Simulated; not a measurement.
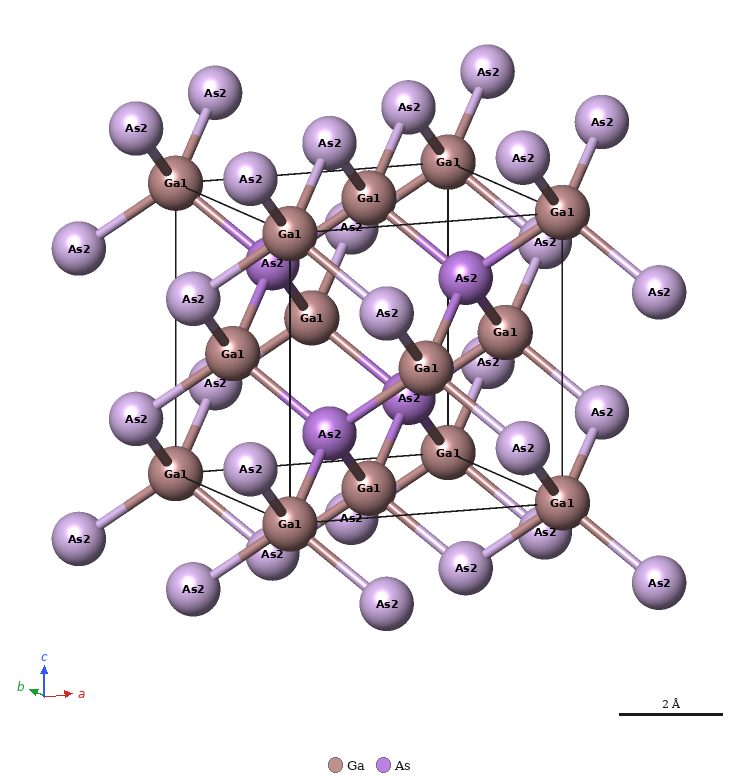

**Figure 1.** The structure (ball-and-stick view of the cell 4 times as large as that of the calculation, set on its symmetry axes, seen slightly off an axis; neighbours outside the cell are drawn fainter; atoms are numbered from 1 in the order of the input).

# Single-point calculation of GaAs

GaAs (F-43m, 2 atoms in the cell), computed with DFT HSE06, scalar-relativistic, plane waves, PAW, no spin polarisation (unnamed code).

The structure derives from a Materials Project entry. Figures and captions count atoms from 1; the log counts them from 0 in places.

## Input
```yaml
crystal:
  lattice:
    - [0.0, 2.87509105, 2.87509105]
    - [2.87509105, 0.0, 2.87509105]
    - [2.87509105, 2.87509105, 0.0]
  atoms:
    - { symbol: Ga, position: [0.0, 0.0, 0.0] }
    - { symbol: As, position: [0.75, 0.75, 0.75] }
basis:
  ecutwfc: 420
kpoints:
  mp_grid: { grid: [6, 6, 6] }
hamiltonian:
  xc: hse06
scf:
  occupations: { method: gaussian, width: 0.1 }
output:
  forces: true
  stress: true
  eigenvalues: true
```

Run on 8 threads of Intel Xeon (Granite Rapids), 32 GiB of memory available, shared host.

Launch command:
```bash
dft run input.yaml --threads 8 --pin off --max-ram 20480MiB --backend cpu --events-out ev --progress --plain --runs-dir out
```

## Output
```
Warning: output.stress: scf.convergence.dr2_threshold = 1e-7 eV (the SCF's general default) is looser than the 2e-10 eV advised for a printed stress (1e-10 eV for each atom of the cell: 2). What an SCF threshold leaves in a stress goes as its square root, and in the free energy as the threshold itself, and one threshold admits the most on a small cell: of the crystals measured, under no hybrid functional and no lock of the moments, on runs that ended without the residual-converged pass, on stresses that held no estimate of that error, the worst erred by over 100 MPa in a component at 1e-7 eV an atom and by under 5 at 1e-10. Set scf.convergence.dr2_threshold to 2e-10 eV or tighter. The threshold is an SCF's pass mark: one that does not reach it within its budget of iterations ends unconverged, or closes short of it on a stop that the run arms, and scf.convergence.dr2_threshold's page says what that costs each kind of run
Warning: output.stress: scf.exx.energy_threshold = 1e-6 eV is looser than the 2e-8 eV advised for a stress under a hybrid functional (1e-8 eV for each atom of the cell: 2). Every SCF of the exchange loop can meet its threshold on dr2 while the loop round them stops early: no threshold on dr2 bounds what that leaves in the stress. Set scf.exx.energy_threshold to 2e-8 eV or tighter. The threshold is the loop's pass mark: a loop that does not reach it within its budget of cycles ends unconverged, and scf.exx.energy_threshold's page has the law
Engine: dft, x86_64-unknown-linux-gnu
Pseudopotentials: kind: paw
Pseudopotential: Ga, paw, valence charge 13, recommended cutoff 420 eV (normal), Ga.paw
Pseudopotential: As, paw, valence charge 15, recommended cutoff 420 eV (normal), As.paw
Functional definition: HSE06
  parameter a = 0.25
  parameter omega = 0.11/bohr
  exchange = pbe_x - a*pbe_x_sr(omega) + a*exact_x_sr(omega)
  correlation = pbe_c
Crystal: 2 atoms, lattice volume = 47.532 Å³
Basis set: ecut = 420 eV, 941 PW (Γ), exchange–correlation on 60×60×60 points (8 copies of the dense FFT grid, shifted against one another)
Bands: 18, of which v1, the nominal top of the filled ones, is band 14 counted from 1 (13 counted from 0)
Symmetry: 24 space group operations
Space group: F-43m (ITA 216), of the structure as read, at distance tolerance 3.6e-5 Å
k-points: 16 of 216 (time reversal used)
Non-local potential: Ga, projectors of the file, l = 0: 2, l = 1: 2, l = 2: 3, l = 3: 1
Non-local potential: As, projectors of the file, l = 0: 2, l = 1: 2, l = 2: 3, l = 3: 1
PAW form: soft (Blöchl's): semilocal exchange-correlation on the pseudo side does not see the compensation charge
PAW frozen core: Ga, regenerated for the run's functional, and the local potential with it (the file was generated under x = pbe(κ = 0.804, μ = 0.2195149727645171), c = pbe(β = 0.06672455060314922))
PAW frozen core: As, regenerated for the run's functional, and the local potential with it (the file was generated under x = pbe(κ = 0.804, μ = 0.2195149727645171), c = pbe(β = 0.06672455060314922))
PAW one-centre angular grid: Ga, 590 points (default); XC on 64 Gauss nodes
PAW one-centre angular grid: As, 590 points (default); XC on 64 Gauss nodes
Initial density: superposition of atomic densities (neutral atoms: chi_scale 0, normalization atom), corrected by the library's trained network
Initial wavefunctions: pseudopotential atomic-orbital guess
Functional: x = pbe(κ = 0.804, μ = 0.2195149727645171), c = pbe(β = 0.06672455060314922), warm-up for x = pbe(κ = 0.804, μ = 0.2195149727645171) + 0.25 (exact − pbe) at short range (hse, ω = 0.20786987370883472 Å⁻¹), c = pbe(β = 0.06672455060314922); HSE06 as pw.x's `hse` composes it (authors' and Libxc's form: `xc: wpbeh`)
SCF iter   1: F=—  HF=-8639.836877 eV  |F-HF|=—  |Δ(HF+E_count)|=         —  Δρ=1.53e-3  dr2=2.17e-3  ethr=1.77e-3  ⟨swp⟩=5.9  Hψ=1095  notcnv=0
preconditioner: auto → none  [insulator: Δε(μ)=0.135 eV  Ē_g=15.256 eV  σ=0.100 eV  W_gap=0.63  n_scr=14 (ndim 8)  ℏωp=22.9 eV  f_vac=0.105  D(μ)=0.11/eV (n_scr^D=0)]
iter 2 solved again at ethr=6.85e-7 eV; its pass at ethr=7.76e-6 eV (dr2=1.92e-4 eV) is discarded
SCF iter   2: F=—  HF=-8639.836613 eV  |F-HF|=—  |Δ(HF+E_count)|=   2.63e-4  Δρ=4.85e-4  dr2=1.95e-4  ethr=6.85e-7  ⟨swp⟩=2.8  Hψ=1308  notcnv=0
SCF iter   3: F=—  HF=-8639.836604 eV  |F-HF|=—  |Δ(HF+E_count)|=   9.74e-6  Δρ=2.41e-4  dr2=3.54e-5  ethr=6.85e-7  ⟨swp⟩=3.1  Hψ=654  notcnv=0
SCF iter   4: F=—  HF=-8639.836627 eV  |F-HF|=—  |Δ(HF+E_count)|=   2.30e-5  Δρ=1.13e-4  dr2=7.92e-6  ethr=1.26e-7  ⟨swp⟩=3.0  Hψ=621  notcnv=0
SCF iter   5: F=—  HF=-8639.836629 eV  |F-HF|=—  |Δ(HF+E_count)|=   2.84e-6  Δρ=3.48e-5  dr2=4.99e-7  ethr=2.83e-8  ⟨swp⟩=3.2  Hψ=724  notcnv=0
SCF iter   6: F=—  HF=-8639.836630 eV  |F-HF|=—  |Δ(HF+E_count)|=   9.07e-7  Δρ=8.70e-6  dr2=2.22e-8  ethr=1.78e-9  ⟨swp⟩=3.0  Hψ=592  notcnv=0
SCF iter   7: F=—  HF=-8639.836630 eV  |F-HF|=—  |Δ(HF+E_count)|=   6.63e-8  Δρ=1.74e-6  dr2=9.49e-10  ethr=7.91e-11  ⟨swp⟩=3.8  Hψ=746  notcnv=0
SCF iter   8: F=-8639.836630 eV  HF=-8639.836630 eV  |F-HF|=4.37e-11  |Δ(HF+E_count)|=  2.04e-10  Δρ=6.36e-7  dr2=9.71e-11  ethr=3.39e-12  ⟨swp⟩=3.8  Hψ=718  notcnv=0
SCF 1 converged in 8 iterations: F = -8639.836630 eV  dr2 = 9.71e-11
  greatest PAW one-centre occupation: 0.999 electrons in one spin orbital (limit 2), on the As atom at site 1 (counted from 0), in its partial waves of l = 2
Initial density: handed on by an earlier stage of this run
Initial wavefunctions: those handed on with the density
Functional: x = pbe(κ = 0.804, μ = 0.2195149727645171) + 0.25 (exact − pbe) at short range (hse, ω = 0.20786987370883472 Å⁻¹), c = pbe(β = 0.06672455060314922); HSE06 as pw.x's `hse` composes it (authors' and Libxc's form: `xc: wpbeh`)
Exchange kernel: α = 0.2500, screened, ω = 0.2079 Å⁻¹, Wigner–Seitz truncation, v(0) = 1046.6982 eV·Å³, q-mesh 6×6×6, nearest image of the exchange supercell L = 24.40 Å, pair-density grid 15×15×15, without the augmentation charges, whose exchange is taken in its separable form by FFT convolution over the k-point mesh (sized by the pseudopotential files, 24×24×24 at the most), smooth part of the exact exchange by density-matrix convolution
Frozen-core exchange: fock
iter 1 solved again at ethr=5.04e-5 eV; its pass at ethr=1.00e-1 eV (dr2=1.41e-2 eV) is discarded
SCF iter   1: F=—  HF=-8641.584644 eV  |F-HF|=—  |Δ(HF+E_count)|=         —  Δρ=1.28e-2  dr2=2.97e-2  ethr=5.04e-5  ⟨swp⟩=4.3  Hψ=1682  notcnv=0
eigensolver tolerance schedule calibrated: the retry pair's looser diagonalisation under-reported the residual by θ = 0.48 (0.14/decade); ethr = c·dr2/N_el runs at the constant in force after the calibration composes with the one it found (an armed cap, an earlier calibration), c = 4.8e-2
preconditioner: auto → none  [insulator: Δε(μ)=0.877 eV  Ē_g=17.950 eV  σ=0.100 eV  W_gap=1.00  n_scr=14 (ndim 8)  ℏωp=22.9 eV  f_vac=0.097  D(μ)=0.00/eV (n_scr^D=0)]
SCF iter   2: F=—  HF=-8641.564808 eV  |F-HF|=—  |Δ(HF+E_count)|=   1.98e-2  Δρ=2.94e-3  dr2=2.59e-3  ethr=4.59e-5  ⟨swp⟩=4.0  Hψ=880  notcnv=0
SCF iter   3: F=—  HF=-8641.574398 eV  |F-HF|=—  |Δ(HF+E_count)|=   9.59e-3  Δρ=3.16e-3  dr2=1.58e-3  ethr=2.73e-6  ⟨swp⟩=4.0  Hψ=854  notcnv=0
SCF iter   4: F=—  HF=-8641.574232 eV  |F-HF|=—  |Δ(HF+E_count)|=   1.66e-4  Δρ=1.13e-3  dr2=2.68e-4  ethr=2.56e-6  ⟨swp⟩=3.0  Hψ=594  notcnv=0
SCF iter   5: F=—  HF=-8641.574244 eV  |F-HF|=—  |Δ(HF+E_count)|=   1.20e-5  Δρ=2.59e-5  dr2=1.65e-5  ethr=3.19e-7  ⟨swp⟩=3.0  Hψ=551  notcnv=0
SCF iter   6: F=-8641.574434 eV  HF=-8641.574448 eV  |F-HF|=1.46e-5  |Δ(HF+E_count)|=   2.05e-4  Δρ=2.07e-4  dr2=8.39e-6  ethr=5.35e-10  ⟨swp⟩=5.1  Hψ=1250  notcnv=0  defer=1
SCF 2 stopped early in 6 iterations: F = -8641.574434 eV  dr2 = 8.39e-6
hybrid outer 1: dexx = +1.132e-2 eV, tail = 1.08e-4 eV
Exchange kernel: α = 0.2500, screened, ω = 0.2079 Å⁻¹, Wigner–Seitz truncation, v(0) = 1046.6982 eV·Å³, q-mesh 6×6×6, nearest image of the exchange supercell L = 24.40 Å, pair-density grid 15×15×15, without the augmentation charges, whose exchange is taken in its separable form by FFT convolution over the k-point mesh (sized by the pseudopotential files, 24×24×24 at the most), smooth part of the exact exchange by density-matrix convolution
Frozen-core exchange: fock
SCF iter   1: F=—  HF=-8641.574573 eV  |F-HF|=—  |Δ(HF+E_count)|=         —  Δρ=6.34e-5  dr2=1.54e-6  ethr=1.94e-6  ⟨swp⟩=3.4  Hψ=607  notcnv=0
preconditioner: auto → none  [insulator: Δε(μ)=0.992 eV  Ē_g=17.783 eV  σ=0.100 eV  W_gap=1.00  n_scr=14 (ndim 8)  ℏωp=22.9 eV  f_vac=0.096  D(μ)=0.00/eV (n_scr^D=0)]
SCF iter   2: F=—  HF=-8641.574578 eV  |F-HF|=—  |Δ(HF+E_count)|=   4.39e-6  Δρ=4.23e-5  dr2=5.92e-7  ethr=4.63e-9  ⟨swp⟩=4.1  Hψ=960  notcnv=0
SCF iter   3: F=—  HF=-8641.574578 eV  |F-HF|=—  |Δ(HF+E_count)|=   7.10e-8  Δρ=1.96e-5  dr2=1.05e-7  ethr=1.79e-9  ⟨swp⟩=2.9  Hψ=539  notcnv=0
SCF iter   4: F=—  HF=-8641.574578 eV  |F-HF|=—  |Δ(HF+E_count)|=   1.74e-7  Δρ=4.83e-6  dr2=1.43e-8  ethr=3.19e-10  ⟨swp⟩=3.3  Hψ=686  notcnv=0  defer=1
SCF iter   5: F=-8641.574578 eV  HF=-8641.574578 eV  |F-HF|=4.21e-9  |Δ(HF+E_count)|=   9.05e-9  Δρ=2.00e-6  dr2=1.69e-9  ethr=4.71e-11  ⟨swp⟩=4.1  Hψ=940  notcnv=0  defer=1
SCF 3 converged in 5 iterations: F = -8641.574578 eV  dr2 = 1.69e-9
  Residual-converged pass: ⟨swp⟩=2.3  Hψ=388  notcnv=0  max |occ|·‖R‖ = 2.4e-6 eV (tolerance 2.4e-6 eV)  dr2=1.69e-9  dr2_onsite=3.04e-9  max |Δocc| = 4.8e-20
```

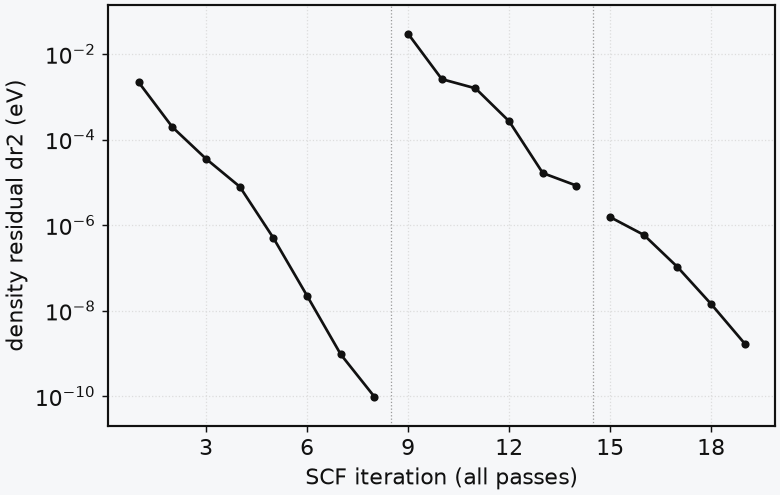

**Figure 2.** Convergence of the self-consistent field: density residual dr2 against the SCF iteration. The run starts with a semilocal functional; after that each stretch between dotted lines is one SCF of the hybrid functional between two exact rebuilds of the exchange operator by the outer loop. Early passes are stopped at a loose threshold. The passes take 8, 6 and 5 iterations.

```
hybrid outer 2: dexx = +1.791e-6 eV, tail = 4.55e-8 eV, Δε = 8.57e-3 eV (about 2.79e-4 eV left of the loop's levels)
hybrid SCF converged: 2 outer / 11 inner (+8 warm-up), last move |dexx| = 1.79e-6 eV, tail = 4.55e-8 eV
Stability not checked: this state was not tested for a lower state beside it, because the functional holds exact exchange (a hybrid, or Hartree-Fock), whose exchange loop this test does not read (fock_operator; see scf.lower_state_search)
Free energy (F): -8641.574578 eV
Frozen-core exchange: fock
Harris-Foulkes:  -8641.574578 eV  (|F-HF|=4.21e-9)
Internal energy: -8641.574578 eV  (E = F + TS)
E sigma→0 (E₀):  -8641.574578 eV
Fermi energy:    7.617939 eV
--- Per-component energies (eV) ---
  E_band       = -403.762461
  E_kinetic    = 216.303640
  E_local      = -3993.193373  (includes V_loc(G=0)·N_el)
  E_nonlocal   = -244.626803
  E_hartree    = 2008.503418
  E_xc         = -118.767545
  E_vxc        = -109.196604  (∫ρ·V_xc dr)
  E_exx        = -109.207525  (= α·E_x^exact, valence–valence)
  E_paw        = -3746.492355  (= ΣΔE_a)
  E_vpaw       = -71.641948  (= ΣTr[D̂ρ^β])
  E_aug_tail   = -0.000107  (compensation charges beyond the density's cutoff)
  E_ewald      = -2653.445929
  E_core_change = -0.647998  (= ΣΔE_core)
  E_smearing   = -0.000000  (= −TS)
  E_closure    = 0.000000  (closes the sum)
  Σ components = -8641.574578   (vs F -8641.574578, Δ=0.00e0)
--- Forces (eV/Å), atoms counted from 1 ---
  atom   1  Ga    -0.00000000     0.00000000     0.00000000
  atom   2  As     0.00000000     0.00000000     0.00000000
  max |Σ_I F_I| component: 2.36e-16 eV/Å
--- Stress (GPa, compression-positive) ---
       -2.378977       0.000000      -0.000000
        0.000000      -2.378977       0.000000
        0.000000       0.000000      -2.378977
  P = ⅓ Tr σ = -2.3790 GPa (-23.790 kbar)
--- Band table (eV; the first three rows and the last of 16) ---
  k-point 0: bands = ["-31.3933", "-31.3933", "-31.3933", "-31.3835", "-31.3835", "-10.2569", "-10.2569", "-10.2569", "-10.1871", "-10.1871", "-6.4656", "7.1159", "7.1159", "7.1159", "8.1091", "11.6226", "11.6226", "11.6226"]
  k-point 1: bands = ["-31.3932", "-31.3931", "-31.3931", "-31.3835", "-31.3835", "-10.2676", "-10.2524", "-10.2524", "-10.1873", "-10.1873", "-6.1441", "4.3496", "6.7427", "6.7427", "9.3188", "12.1732", "12.1732", "12.4774"]
  k-point 2: bands = ["-31.3930", "-31.3928", "-31.3928", "-31.3834", "-31.3834", "-10.2883", "-10.2446", "-10.2446", "-10.1864", "-10.1864", "-5.3106", "1.5055", "6.1845", "6.1845", "8.9337", "12.6038", "12.6038", "15.1200"]
  k-point 15: bands = ["-31.3933", "-31.3924", "-31.3920", "-31.3836", "-31.3830", "-10.3166", "-10.2297", "-10.2218", "-10.1984", "-10.1823", "-3.9057", "0.1147", "3.7178", "3.8935", "11.0839", "11.2777", "15.0369", "15.3461"]
```

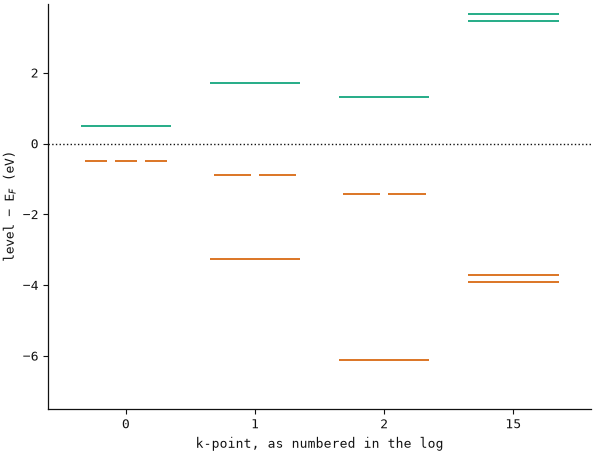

**Figure 3.** Kohn–Sham levels near the Fermi level (dotted) at the few k-points that the log prints; levels within 0.02 eV of each other stand side by side. Among these points the highest filled and lowest empty levels are 0.99 eV apart, which is the gap on the mesh.

## Summary

| quantity | value |
| --- | --- |
| outcome | converged |
| space group (tolerance 0.01 Å) | F-43m (216) |
| electrons treated | 28 |
| free energy | −8641.5746 eV |
| Fermi energy | 7.618 eV |
| gap on the k-point mesh | 0.99 eV |
| pressure | −2.38 GPa |
| largest force (length of the vector) | under 0.001 eV/Å |
| wall time | 9 s (CPU time 55 s) |
| peak memory | 1.6 GiB |

Warnings of the run: the exchange loop's threshold is looser than advised for the stress; the SCF threshold is looser than advised for the printed stress.
